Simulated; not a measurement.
**Geometry relaxation of AlInSb2**

System: AlInSb2 (P1, 4 atoms in the cell).
Method: DFT PBEsol, scalar-relativistic, plane waves, PAW, no spin polarisation.

The structure derives from a Materials Project entry. It belongs to a series of runs on one base structure; here: atom 2 moved 0.06 A; relaxed back. Figures and captions count atoms from 1; the log counts them from 0 in places.

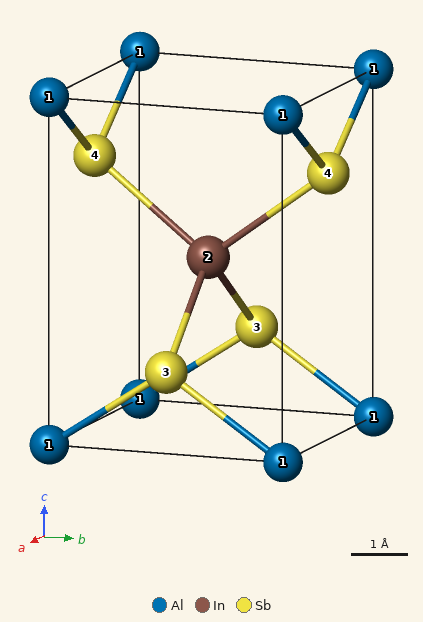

*The starting structure (ball-and-stick view of the cell of the calculation, seen slightly off an axis; atoms are numbered from 1 in the order of the input).*

Near neighbours in the crystal (not all of them lie inside the picture): Al has 4 Sb at 2.68 Å; In has 4 Sb at 2.77 to 2.84 Å; Sb has 2 Al at 2.68 Å and 2 In at 2.77 to 2.84 Å.

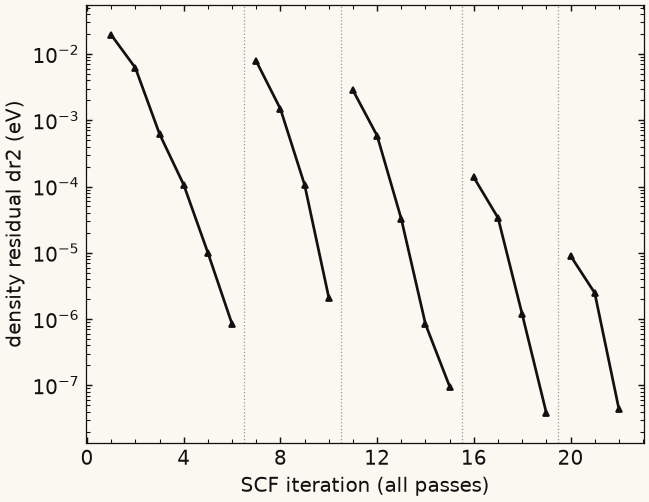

*Convergence of the self-consistent field: density residual dr2 against the SCF iteration. The dotted lines part the SCF passes of the relaxation: geometry steps, rejected trials and re-solves on a re-selected basis.*

The 5 passes take 3 to 6 iterations each, 22 in all.

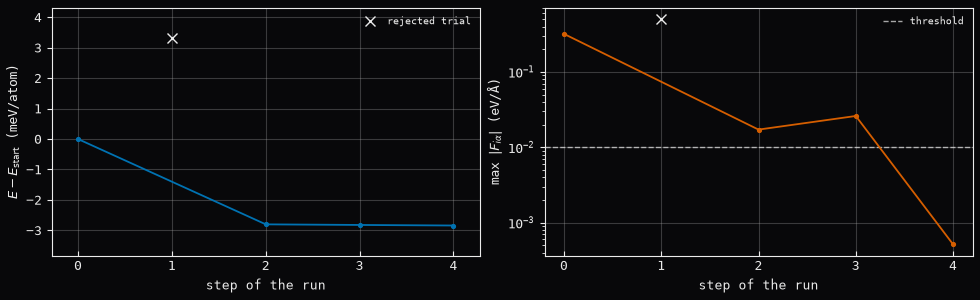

*Progress of the relaxation, step by step (the first geometry is step 0 here and step 1 in the log).*

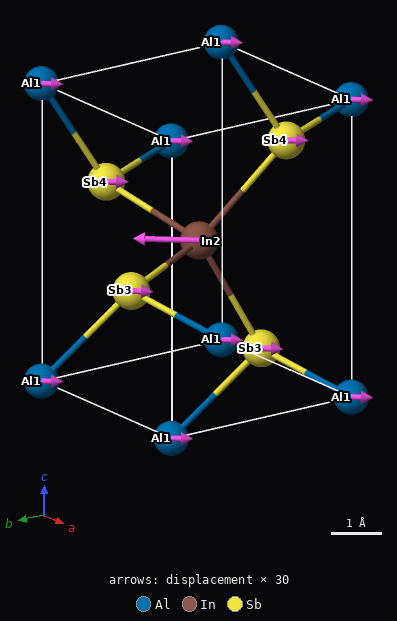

*The starting structure with the displacements as pink arrows, magnified 30 times (ball-and-stick view of the cell of the calculation, seen at an oblique angle).*

Over 4 geometry steps the energy falls by 2.8 meV per atom. The largest force component goes from 0.32 to 0.00052 eV/Å. The line search rejected the trial step at point 1 (counted from 0) and went back. In2 moves most: 0.045 Å. Largest moves by element: In 0.045 Å, Sb 0.015 Å, Al 0.015 Å. The cell doesn't change. Among the contacts that change: In2–Sb4 2.845 → 2.803 Å, In2–Sb3 2.776 → 2.803 Å. The space group (tolerance 0.01 Å) goes from P1 (No. 1) to P-4m2 (No. 115). (Atoms are counted from 1 in the order of the input.)

The input that produced these results follows, with the program's output.

### The input
```yaml
crystal:
  lattice:
    - [4.4775490543, 0.0, 0.0]
    - [0.0, 4.4775490543, 0.0]
    - [0.0, 0.0, 6.3307047615]
  atoms:
    - { symbol: Al, position: [-0.0018748867, 0.0027732617, 9.12199e-05] }
    - { symbol: In, position: [0.5056246602, 0.4916802148, 0.4997263404] }
    - { symbol: Sb, position: [-0.0018748867, 0.5027732617, 0.2335845619] }
    - { symbol: Sb, position: [0.4981251133, 0.0027732617, 0.7665978779] }
basis:
  ecutwfc: 420
kpoints:
  mp_grid: { grid: [6, 6, 4] }
hamiltonian:
  xc: pbesol
scf:
  occupations: { method: gaussian, width: 0.05 }
output:
  forces: true
  stress: true
  eigenvalues: true
relax:
  adjacent_minimum: "off"
  f_tol: 0.01
  max_steps: 80
```

Run as:
```bash
dft run input.yaml --threads 1 --pin off --max-ram 2560MiB --backend cpu --events-out ev --progress --plain --runs-dir out
```

### Log
```
Warning: output.stress: scf.convergence.dr2_threshold = 1e-7 eV (the SCF's general default) is looser than the 4e-10 eV advised for a printed stress (1e-10 eV for each atom of the cell: 4). What an SCF threshold leaves in a stress goes as its square root, and in the free energy as the threshold itself, and one threshold admits the most on a small cell: of the crystals measured, under no hybrid functional and no lock of the moments, on runs that ended without the residual-converged pass, on stresses that held no estimate of that error, the worst erred by over 100 MPa in a component at 1e-7 eV an atom and by under 5 at 1e-10. Every solve of this run answers to scf.convergence.dr2_threshold, and the tensor of one is reported: a single SCF on the reported geometry and on this run's grids (its basis.xc_grid and basis.ecutrho_ratio typed), with scf.convergence.dr2_threshold at 4e-10 eV or tighter, prints it and tightens no other solve. Else set scf.convergence.dr2_threshold to 4e-10 eV or tighter. The threshold is an SCF's pass mark: one that does not reach it within its budget of iterations ends unconverged, or closes short of it on a stop that the run arms, and scf.convergence.dr2_threshold's page says what that costs each kind of run
Engine: dft, x86_64-unknown-linux-gnu
Pseudopotentials: kind: paw
Pseudopotential: Al, paw, valence charge 3, recommended cutoff 420 eV (normal), Al.paw
Pseudopotential: In, paw, valence charge 13, recommended cutoff 420 eV (normal), In.paw
Pseudopotential: Sb, paw, valence charge 15, recommended cutoff 420 eV (normal), Sb.paw
Functional definition: PBEsol
  exchange = pbesol_x
  correlation = pbesol_c
Crystal: 4 atoms, lattice volume = 126.921 Å³
Basis set: ecut = 420 eV, 2477 PW (Γ), exchange–correlation on 60×60×90 points (8 copies of the dense FFT grid, shifted against one another)
Bands: 28, of which v1, the nominal top of the filled ones, is band 23 counted from 1 (22 counted from 0)
Symmetry: 1 space group operations
Space group: P1 (ITA 1), of the structure as read, at distance tolerance 5.0e-5 Å
k-points: 76 of 144 (time reversal used)
Non-local potential: Al, projectors of the file, l = 0: 2, l = 1: 2, l = 2: 1
Non-local potential: In, projectors of the file, l = 0: 2, l = 1: 2, l = 2: 2, l = 3: 2
Non-local potential: Sb, projectors of the file, l = 0: 2, l = 1: 2, l = 2: 2, l = 3: 2
PAW form: soft (Blöchl's): semilocal exchange-correlation on the pseudo side does not see the compensation charge
PAW frozen core: Al, regenerated for the run's functional, and the local potential with it (the file was generated under x = pbe(κ = 0.804, μ = 0.2195149727645171), c = pbe(β = 0.06672455060314922))
PAW frozen core: In, regenerated for the run's functional, and the local potential with it (the file was generated under x = pbe(κ = 0.804, μ = 0.2195149727645171), c = pbe(β = 0.06672455060314922))
PAW frozen core: Sb, regenerated for the run's functional, and the local potential with it (the file was generated under x = pbe(κ = 0.804, μ = 0.2195149727645171), c = pbe(β = 0.06672455060314922))
PAW one-centre angular grid: Al, 110 points (default); XC on 64 Gauss nodes
PAW one-centre angular grid: In, 590 points (default); XC on 64 Gauss nodes
PAW one-centre angular grid: Sb, 590 points (default); XC on 64 Gauss nodes
Initial density: superposition of atomic densities (neutral atoms: chi_scale 0, normalization atom), corrected by the library's trained network
Initial wavefunctions: pseudopotential atomic-orbital guess
Functional: x = pbesol(κ = 0.804, μ = 0.12345679012345678), c = pbesol(β = 0.046)
SCF iter   1: F=—  HF=-18866.475929 eV  |F-HF|=—  |Δ(HF+E_count)|=         —  Δρ=3.08e-3  dr2=1.94e-2  ethr=1.77e-3  ⟨swp⟩=7.4  Hψ=10168  notcnv=0
preconditioner: auto → Resta (q_TF=auto, 2.304 Å⁻¹)  ε∞=3.2  [insulator: Δε(μ)=0.472 eV  Ē_g=11.300 eV  σ=0.050 eV  W_gap=1.00  n_scr=28 (ndim 8)  ℏωp=16.8 eV  f_vac=0.056  D(μ)=0.00/eV (n_scr^D=0)  ε∞_Penn≈3.2]
SCF iter   2: F=—  HF=-18866.468355 eV  |F-HF|=—  |Δ(HF+E_count)|=   7.57e-3  Δρ=1.83e-3  dr2=6.17e-3  ethr=4.22e-5  ⟨swp⟩=2.2  Hψ=3431  notcnv=0
SCF iter   3: F=—  HF=-18866.467696 eV  |F-HF|=—  |Δ(HF+E_count)|=   6.60e-4  Δρ=7.73e-4  dr2=6.20e-4  ethr=1.34e-5  ⟨swp⟩=2.0  Hψ=3801  notcnv=0
SCF iter   4: F=—  HF=-18866.467416 eV  |F-HF|=—  |Δ(HF+E_count)|=   2.80e-4  Δρ=2.34e-4  dr2=1.06e-4  ethr=1.35e-6  ⟨swp⟩=2.0  Hψ=3801  notcnv=0
SCF iter   5: F=—  HF=-18866.467484 eV  |F-HF|=—  |Δ(HF+E_count)|=   6.81e-5  Δρ=9.35e-5  dr2=1.00e-5  ethr=2.31e-7  ⟨swp⟩=2.0  Hψ=3801  notcnv=0
SCF iter   6: F=-18866.467483 eV  HF=-18866.467483 eV  |F-HF|=1.57e-7  |Δ(HF+E_count)|=   4.46e-7  Δρ=2.12e-5  dr2=8.39e-7  ethr=5.43e-9  ⟨swp⟩=10.1  Hψ=11030  notcnv=0
SCF 1 converged in 6 iterations: F = -18866.467483 eV  dr2 = 8.39e-7
  greatest PAW one-centre occupation: 0.996 electrons in one spin orbital (limit 2), on the Sb atom at site 2 (counted from 0), in its partial waves of l = 2
relax step   1: F+E_penalty+E_count = -18866.46748297 eV  Δ(F+E_penalty+E_count) = +0.000e0 eV  max|allowed force component| = 3.202e-1 eV/Å  Δτ_max = 0.0000 Å  (6 SCF iters, dr2 threshold 2.50e-6 eV, accepted)
Initial density: handed on by an earlier stage of this run
Initial wavefunctions: those handed on with the density
iter 1 solved again at ethr=1.62e-5 eV; its pass at ethr=3.10e-3 eV (dr2=7.45e-3 eV) is discarded
SCF iter   1: F=—  HF=-18866.456549 eV  |F-HF|=—  |Δ(HF+E_count)|=         —  Δρ=3.21e-3  dr2=7.79e-3  ethr=1.62e-5  ⟨swp⟩=2.1  Hψ=8446  notcnv=0  defer=75
preconditioner: auto → Resta (q_TF=auto, 2.304 Å⁻¹)  ε∞=3.2  [insulator: Δε(μ)=0.441 eV  Ē_g=11.313 eV  σ=0.050 eV  W_gap=1.00  n_scr=28 (ndim 8)  ℏωp=16.8 eV  f_vac=0.040  D(μ)=0.00/eV (n_scr^D=0)  ε∞_Penn≈3.2]
SCF iter   2: F=—  HF=-18866.454390 eV  |F-HF|=—  |Δ(HF+E_count)|=   2.16e-3  Δρ=1.41e-3  dr2=1.48e-3  ethr=1.62e-5  ⟨swp⟩=2.0  Hψ=2451  notcnv=0  defer=75
SCF iter   3: F=—  HF=-18866.454140 eV  |F-HF|=—  |Δ(HF+E_count)|=   2.50e-4  Δρ=3.05e-4  dr2=1.06e-4  ethr=3.23e-6  ⟨swp⟩=2.0  Hψ=2812  notcnv=0  defer=75
SCF iter   4: F=-18866.454147 eV  HF=-18866.454145 eV  |F-HF|=1.40e-6  |Δ(HF+E_count)|=   4.98e-6  Δρ=3.80e-5  dr2=2.11e-6  ethr=1.39e-8  ⟨swp⟩=10.3  Hψ=11482  notcnv=0
SCF 2 converged in 4 iterations: F = -18866.454147 eV  dr2 = 2.11e-6
  greatest PAW one-centre occupation: 0.996 electrons in one spin orbital (limit 2), on the Sb atom at site 3 (counted from 0), in its partial waves of l = 2
relax step   2: F+E_penalty+E_count = -18866.45414686 eV  Δ(F+E_penalty+E_count) = +1.334e-2 eV  max|allowed force component| = 5.084e-1 eV/Å  Δτ_max = 0.0706 Å  (4 SCF iters, dr2 threshold 6.41e-6 eV, rejected (line search))
SCF iter   1: F=—  HF=-18866.479558 eV  |F-HF|=—  |Δ(HF+E_count)|=         —  Δρ=1.90e-3  dr2=2.83e-3  ethr=6.50e-5  ⟨swp⟩=4.9  Hψ=6793  notcnv=0  defer=75
preconditioner: auto → Resta (q_TF=auto, 2.304 Å⁻¹)  ε∞=3.2  [insulator: Δε(μ)=0.486 eV  Ē_g=11.313 eV  σ=0.050 eV  W_gap=1.00  n_scr=28 (ndim 8)  ℏωp=16.8 eV  f_vac=0.040  D(μ)=0.00/eV (n_scr^D=0)  ε∞_Penn≈3.2]
SCF iter   2: F=—  HF=-18866.478828 eV  |F-HF|=—  |Δ(HF+E_count)|=   7.31e-4  Δρ=8.62e-4  dr2=5.83e-4  ethr=6.15e-6  ⟨swp⟩=2.0  Hψ=3241  notcnv=0  defer=75
SCF iter   3: F=—  HF=-18866.478730 eV  |F-HF|=—  |Δ(HF+E_count)|=   9.71e-5  Δρ=1.74e-4  dr2=3.23e-5  ethr=1.27e-6  ⟨swp⟩=2.1  Hψ=2858  notcnv=0  defer=75
SCF iter   4: F=—  HF=-18866.478690 eV  |F-HF|=—  |Δ(HF+E_count)|=   4.01e-5  Δρ=2.44e-5  dr2=8.38e-7  ethr=7.02e-8  ⟨swp⟩=2.0  Hψ=2477  notcnv=0  defer=75
SCF iter   5: F=-18866.478691 eV  HF=-18866.478691 eV  |F-HF|=6.96e-9  |Δ(HF+E_count)|=   4.81e-7  Δρ=8.41e-6  dr2=9.60e-8  ethr=2.17e-10  ⟨swp⟩=11.4  Hψ=10924  notcnv=0
SCF 3 converged in 5 iterations: F = -18866.478691 eV  dr2 = 9.60e-8
relax step   3: F+E_penalty+E_count = -18866.47869088 eV  Δ(F+E_penalty+E_count) = -1.121e-2 eV  max|allowed force component| = 1.719e-2 eV/Å  Δτ_max = 0.0347 Å  (5 SCF iters, accepted)
SCF iter   1: F=—  HF=-18866.478842 eV  |F-HF|=—  |Δ(HF+E_count)|=         —  Δρ=4.18e-4  dr2=1.37e-4  ethr=4.38e-6  ⟨swp⟩=3.1  Hψ=5272  notcnv=0  defer=75
preconditioner: auto → Resta (q_TF=auto, 2.304 Å⁻¹)  ε∞=3.2  [insulator: Δε(μ)=0.486 eV  Ē_g=11.308 eV  σ=0.050 eV  W_gap=1.00  n_scr=28 (ndim 8)  ℏωp=16.8 eV  f_vac=0.040  D(μ)=0.00/eV (n_scr^D=0)  ε∞_Penn≈3.2]
SCF iter   2: F=—  HF=-18866.478818 eV  |F-HF|=—  |Δ(HF+E_count)|=   2.48e-5  Δρ=2.10e-4  dr2=3.37e-5  ethr=2.98e-7  ⟨swp⟩=2.1  Hψ=3249  notcnv=0  defer=75
SCF iter   3: F=—  HF=-18866.478772 eV  |F-HF|=—  |Δ(HF+E_count)|=   4.58e-5  Δρ=3.44e-5  dr2=1.18e-6  ethr=7.33e-8  ⟨swp⟩=1.1  Hψ=2165  notcnv=0  defer=75
SCF iter   4: F=-18866.478772 eV  HF=-18866.478772 eV  |F-HF|=4.52e-9  |Δ(HF+E_count)|=   8.41e-8  Δρ=5.80e-6  dr2=3.82e-8  ethr=2.17e-10  ⟨swp⟩=9.1  Hψ=10450  notcnv=0
SCF 4 converged in 4 iterations: F = -18866.478772 eV  dr2 = 3.82e-8
relax step   4: F+E_penalty+E_count = -18866.47877187 eV  Δ(F+E_penalty+E_count) = -8.099e-5 eV  max|allowed force component| = 2.606e-2 eV/Å  Δτ_max = 0.0094 Å  (4 SCF iters, accepted)
SCF iter   1: F=—  HF=-18866.478887 eV  |F-HF|=—  |Δ(HF+E_count)|=         —  Δρ=1.04e-4  dr2=9.01e-6  ethr=1.84e-7  ⟨swp⟩=3.9  Hψ=6471  notcnv=0  defer=75
preconditioner: auto → Resta (q_TF=auto, 2.304 Å⁻¹)  ε∞=3.2  [insulator: Δε(μ)=0.487 eV  Ē_g=11.309 eV  σ=0.050 eV  W_gap=1.00  n_scr=28 (ndim 8)  ℏωp=16.8 eV  f_vac=0.041  D(μ)=0.00/eV (n_scr^D=0)  ε∞_Penn≈3.2]
SCF iter   2: F=—  HF=-18866.478844 eV  |F-HF|=—  |Δ(HF+E_count)|=   4.26e-5  Δρ=5.51e-5  dr2=2.48e-6  ethr=1.96e-8  ⟨swp⟩=1.0  Hψ=2736  notcnv=0  defer=75
SCF iter   3: F=-18866.478844 eV  HF=-18866.478844 eV  |F-HF|=1.09e-9  |Δ(HF+E_count)|=   3.50e-7  Δρ=6.12e-6  dr2=4.39e-8  ethr=2.17e-10  ⟨swp⟩=8.3  Hψ=10224  notcnv=0
SCF 5 converged in 3 iterations: F = -18866.478844 eV  dr2 = 4.39e-8
relax step   5: F+E_penalty+E_count = -18866.47884370 eV  Δ(F+E_penalty+E_count) = -7.183e-5 eV  max|allowed force component| = 5.165e-4 eV/Å  Δτ_max = 0.0029 Å  (3 SCF iters, accepted)
SCF converged after 3 iterations
Free energy (F): -18866.478844 eV
Harris-Foulkes:  -18866.478844 eV  (|F-HF|=1.09e-9)
Internal energy: -18866.478844 eV  (E = F + TS)
E sigma→0 (E₀):  -18866.478844 eV
Fermi energy:    6.893005 eV
--- Per-component energies (eV) ---
  E_band       = -476.376838
  E_kinetic    = 681.229507
  E_local      = -5281.519965  (includes V_loc(G=0)·N_el)
  E_nonlocal   = 1109.045055
  E_hartree    = 2318.101139
  E_xc         = -526.595678
  E_vxc        = -320.844680  (∫ρ·V_xc dr)
  E_paw        = -13541.229230  (= ΣΔE_a)
  E_vpaw       = -1300.487171  (= ΣTr[D̂ρ^β])
  E_aug_tail   = 0.000019  (compensation charges beyond the density's cutoff)
  E_ewald      = -3626.428446
  E_core_change = 0.918756  (= ΣΔE_core)
  E_smearing   = -0.000000  (= −TS)
  E_closure    = 0.000000  (closes the sum)
  Σ components = -18866.478844   (vs F -18866.478844, Δ=0.00e0)
--- Forces (eV/Å), atoms counted from 1 ---
  atom   1  Al    -0.00010518     0.00022477     0.00013746
  atom   2  In    -0.00007919     0.00010139    -0.00008999
  atom   3  Sb    -0.00010725    -0.00051669    -0.00034192
  atom   4  Sb     0.00029283     0.00018973     0.00029463
  max |Σ_I F_I| component: 1.20e-6 eV/Å
--- Stress (GPa, compression-positive) ---
        0.022227      -0.000000      -0.000310
       -0.000000       0.022124      -0.000520
       -0.000310      -0.000520      -0.079252
  P = ⅓ Tr σ = -0.0116 GPa (-0.116 kbar)
--- Band table (eV; the first three rows and the last of 76) ---
  k-point 0: bands = ["-21.7089", "-21.7088", "-21.7046", "-21.7025", "-21.6921", "-21.6921", "-21.6829", "-21.6818", "-21.6804", "-21.6781", "-7.8134", "-7.7468", "-7.7467", "-7.6937", "-7.6823", "-4.0725", "-2.1229", "0.9259", "4.3585", "4.3585", "6.4575", "6.6477", "6.6477", "7.1348", "7.9311", "7.9774", "9.6554", "9.6554"]
  k-point 1: bands = ["-21.7088", "-21.7088", "-21.7043", "-21.7028", "-21.6922", "-21.6922", "-21.6828", "-21.6819", "-21.6802", "-21.6784", "-7.8142", "-7.7470", "-7.7470", "-7.6930", "-7.6823", "-3.8844", "-2.5927", "1.6404", "4.5573", "4.5574", "4.9425", "6.1105", "6.1105", "7.7505", "8.2661", "8.8880", "9.2287", "10.4544"]
  k-point 2: bands = ["-21.7087", "-21.7087", "-21.7037", "-21.7035", "-21.6923", "-21.6922", "-21.6826", "-21.6821", "-21.6797", "-21.6788", "-7.8150", "-7.7472", "-7.7472", "-7.6924", "-7.6823", "-3.3772", "-3.3175", "2.8648", "3.4746", "4.9510", "4.9511", "5.4638", "5.4638", "8.0208", "8.2783", "9.2793", "9.5878", "11.9248"]
  k-point 75: bands = ["-21.7101", "-21.7084", "-21.6995", "-21.6995", "-21.6952", "-21.6916", "-21.6808", "-21.6808", "-21.6796", "-21.6796", "-7.7975", "-7.7975", "-7.7186", "-7.7027", "-7.6815", "-2.0941", "-2.0940", "1.0578", "1.1535", "3.5722", "3.7768", "3.9057", "3.9057", "10.3836", "10.5579", "10.5580", "10.7248", "10.9613"]
--- Relaxed structure (5 steps of the walk, 4 accepted, 0 SCFs on fresh bases) ---
  F+E_penalty+E_count = -18866.47884370 eV   max|allowed force component| = 5.165e-4 eV/Å
  atoms:
    - { symbol: Al, position: [-2.4619871459595383e-5, 3.688123954172953e-5, -2.0456045048823625e-6] }
    - { symbol: In, position: [0.5000284183408201, 0.49995664409356017, 0.500001514140442] }
    - { symbol: Sb, position: [2.4864293586247155e-5, 0.5000452000255372, 0.23346267522492703] }
    - { symbol: Sb, position: [0.4999713373370533, -3.872545863896279e-5, 0.7665378563391358] }
```

### Trajectory as extended XYZ (Å, eV, eV/Å), 5 frames, from step=1 to step=5
```
4
Lattice="4.4775 0.0000 0.0000 0.0000 4.4775 0.0000 0.0000 0.0000 6.3307" Properties=species:S:1:pos:R:3:forces:R:3 step=1 energy=-18866.46748
Al   -0.0084    0.0124    0.0006   -0.0187   0.0277  -0.0037
In    2.2640    2.2015    3.1636   -0.2132   0.3120   0.0080
Sb   -0.0084    2.2512    1.4788    0.2185  -0.0196  -0.0160
Sb    2.2304    0.0124    4.8531    0.0133  -0.3202   0.0118
4
Lattice="4.4775 0.0000 0.0000 0.0000 4.4775 0.0000 0.0000 0.0000 6.3307" Properties=species:S:1:pos:R:3:forces:R:3 step=2 energy=-18866.45415 accepted=F
Al   -0.0087    0.0129   -0.0022    0.0303  -0.0447   0.0134
In    2.2248    2.2599    3.1700    0.2909  -0.4504  -0.0752
Sb    0.0315    2.2519    1.4792   -0.3299  -0.0133  -0.0223
Sb    2.2300   -0.0471    4.8490    0.0087   0.5083   0.0841
4
Lattice="4.4775 0.0000 0.0000 0.0000 4.4775 0.0000 0.0000 0.0000 6.3307" Properties=species:S:1:pos:R:3:forces:R:3 step=3 energy=-18866.47869
Al   -0.0056    0.0083    0.0001    0.0114  -0.0172  -0.0026
In    2.2447    2.2304    3.1659   -0.0128   0.0138  -0.0075
Sb    0.0036    2.2446    1.4787    0.0071   0.0082  -0.0048
Sb    2.2348   -0.0058    4.8514   -0.0057  -0.0047   0.0149
4
Lattice="4.4775 0.0000 0.0000 0.0000 4.4775 0.0000 0.0000 0.0000 6.3307" Properties=species:S:1:pos:R:3:forces:R:3 step=4 energy=-18866.47877
Al   -0.0005    0.0007    0.0000   -0.0004   0.0003   0.0002
In    2.2393    2.2380    3.1653   -0.0006   0.0008   0.0005
Sb    0.0005    2.2395    1.4752   -0.0002  -0.0012   0.0254
Sb    2.2382   -0.0006    4.8555    0.0011   0.0002  -0.0261
4
Lattice="4.4775 0.0000 0.0000 0.0000 4.4775 0.0000 0.0000 0.0000 6.3307" Properties=species:S:1:pos:R:3:forces:R:3 step=5 energy=-18866.47884
Al   -0.0001    0.0002    0.0000   -0.0001   0.0002   0.0001
In    2.2389    2.2386    3.1654   -0.0001   0.0001  -0.0001
Sb    0.0001    2.2390    1.4780   -0.0001  -0.0005  -0.0003
Sb    2.2386   -0.0002    4.8527    0.0003   0.0002   0.0003
```

### Summary

- outcome: converged
- space group (tolerance 0.01 Å): P1 (1) → P-4m2 (115)
- electrons treated: 46
- free energy: −18866.4788 eV
- Fermi energy: 6.893 eV
- gap on the k-point mesh: 0.49 eV
- pressure: −0.01 GPa
- final volume: 126.92 Å³
- largest force (length of the vector) at the end: 0.001 eV/Å
- final cell: a = 4.478 Å, b = 4.478 Å, c = 6.331 Å, α = 90.00°, β = 90.00°, γ = 90.00°
- hardware: 1 thread of Intel Xeon @ 2.50GHz (Skylake/Cascade Lake), 192 GiB of memory available, shared host
- wall time: 2 min
- peak memory: 0.56 GiB

### Notes

Warnings of the run: the SCF threshold is looser than advised for the printed stress.
